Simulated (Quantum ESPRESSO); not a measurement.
# Band structure of KBr

KBr, cubic, space group Fm3̄m (No. 225); a = 6.600 Å. These bands were taken from a PBE calculation by Quantum ESPRESSO (a plane-wave cutoff of 1034 eV). Dots are the computed points. Zero is the top of the valence band.

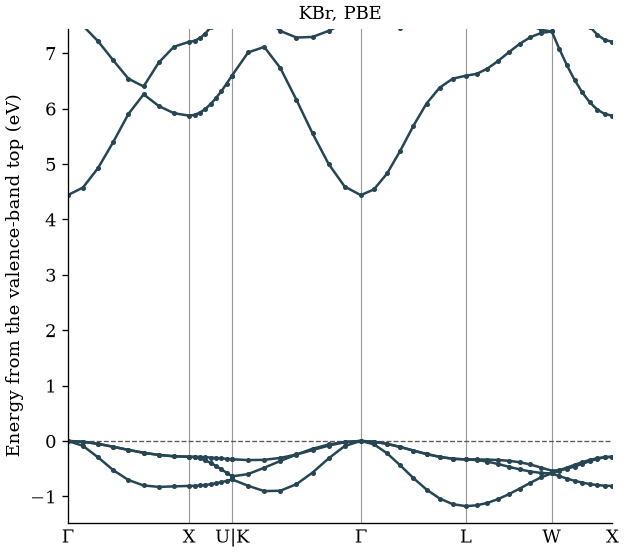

Both band edges lie at Γ on this path. The smallest gap on the path, 4.44 eV, is a vertical one to within 0.01 eV. The uppermost set of filled bands, three in number, spans 1.2 eV on these lines. Gaps from PBE tend to fall short of measured ones, often by a third or more. Spin–orbit coupling isn't included.

| point | highest filled (eV) | lowest empty (eV) | difference (eV) |
| --- | --- | --- | --- |
| Γ | 0.00 | 4.44 | 4.44 |
| X | −0.28 | 5.87 | 6.16 |
| U | −0.33 | 6.60 | 6.93 |
| K | −0.33 | 6.60 | 6.93 |
| L | −0.33 | 6.59 | 6.92 |
| W | −0.54 | 7.39 | 7.93 |

Measured cost of this study's runs, whether or not they are used above (Quantum ESPRESSO's pw.x, PBE, KBr, 2 atoms, cutoff 76 Ry), all on 4 MPI ranks of Arm Neoverse V1, shared host:

| run | k-mesh | wall time |
| --- | --- | --- |
| SCF | 6×6×6 | 10 s |
| bands at fixed density | – | 10 s |

Each time is that of one step. Some steps read the files of earlier runs, which need not all be listed here.

[This study's Quantum ESPRESSO runs used version 7.5.]
